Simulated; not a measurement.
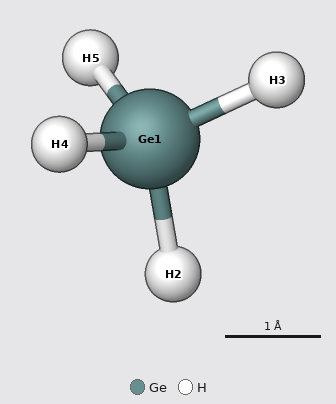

**Figure 1.** The input geometry (ball-and-stick view, seen at a tilt; atoms are numbered from 1 in the order of the input). Sticks mark near contacts.

# Single-point calculation of GeH4

GeH4, computed with RHF-CCSD(T), frozen core with filled d shells/def2-TZVPPD.

The input adds 2 ghost centres (basis functions without nuclei or electrons, not drawn) at the places of a partner molecule, so the energy is that in the basis of the pair. The geometry: rigid move from PBE0-D4/def2-TZVP.

Input:
```yaml
crystal:
  periodic: [false, false, false]
  atoms:
    - {symbol: Ge, position_ang: [-0.099466, -0.062525, 1.182950]}
    - {symbol: H, position_ang: [0.073026, -1.474460, 0.607951]}
    - {symbol: H, position_ang: [-0.262182, -0.147249, 2.706719]}
    - {symbol: H, position_ang: [-1.346400, 0.589640, 0.571390]}
    - {symbol: H, position_ang: [1.136576, 0.781739, 0.846724]}
basis:
  gaussian:
    orbitals: "def2-TZVPPD.json"
    ghost_atoms:
      - {symbol: H, position_ang: [0.464956, -0.141293, -2.518941]}
      - {symbol: H, position_ang: [-0.040926, 0.407439, -2.513686]}
correlation: {method: ccsd_t, frozen_orbitals: {Ge: 14, H: 0}}
```

Hardware: 2 CPU threads, shared host.

What the program printed:
```
Functional definition: HF
  name "HF"
  cite "Fock, Z. Phys. 61, 126 (1930) doi:10.1007/BF01340294"
  parent pbe
  exchange = exact_x
  correlation = 0
864 factors; integrals over basis functions are off by at most 1.5e-3 eV
mean field evaluation 1: about -56535.9641 eV, gradient 1.0e1 eV
mean field evaluation 2: about -56535.9898 eV, gradient 1.1e1 eV
mean field evaluation 4: about -56536.5327 eV, gradient 2.2e0 eV
mean field evaluation 8: about -56536.5403 eV, gradient 1.1e-4 eV
mean field evaluation 16: about -56536.5396 eV, gradient 4.3e-1 eV
mean field -56536.54026976 eV, -2077.6795330701 hartree, gradient 2.9e-6 eV, S^2 0.000000; 0 other end points of the search recorded, 0 dependent functions left out
14 core orbitals not correlated: weight in the atoms' cores, before any rotation towards them, 0.999 or more for the frozen orbitals, at most 0.000 for the correlated occupied ones
reference -56536.54026976 eV, -2077.6795330701 hartree; 4, 4 occupied and 138, 138 virtual orbitals, 864 factors
second order -3.79210770 eV of doubles, -0.00000000 eV of singles
cycle   1  -4.35230999 eV  change   -5.6e-1 eV  update   5.4e-2
cycle   2  -4.56319573 eV  change   -2.1e-1 eV  update   1.9e-2
cycle   3  -4.56913354 eV  change   -5.9e-3 eV  update   4.1e-3
cycle   4  -4.56792705 eV  change    1.2e-3 eV  update   1.3e-3
cycle   5  -4.56758064 eV  change    3.5e-4 eV  update   3.7e-4
cycle   6  -4.56754853 eV  change    3.2e-5 eV  update   8.7e-5
cycle   7  -4.56756005 eV  change   -1.2e-5 eV  update   2.4e-5
cycle   8  -4.56756457 eV  change   -4.5e-6 eV  update   6.8e-6
```

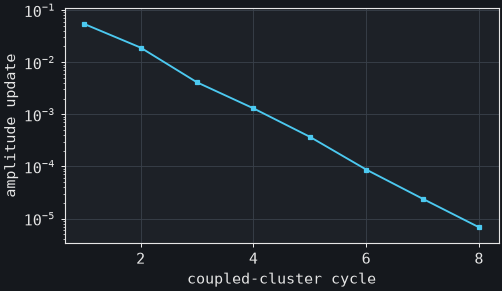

**Figure 2.** Convergence of the coupled-cluster equations: amplitude update against the coupled-cluster cycle. The residual falls at every step.

```
perturbative correction -0.10086429 eV, -0.0037066944 hartree
Total energy: -56541.20869861 eV, -2077.8510946663 hartree
```

Summary:

| quantity | value |
| --- | --- |
| outcome | converged |
| total energy | −56541.2087 eV |
| mean-field energy | −56536.5403 eV |
| CCSD correlation | −4.5676 eV |
| (T) correction | −0.1009 eV |
| T1 diagnostic | 0.010 |
| SCF solution under orbital rotations | stable |
| wall time | 7.5 s (CPU time 13 s) |
| peak memory | 0.84 GiB |
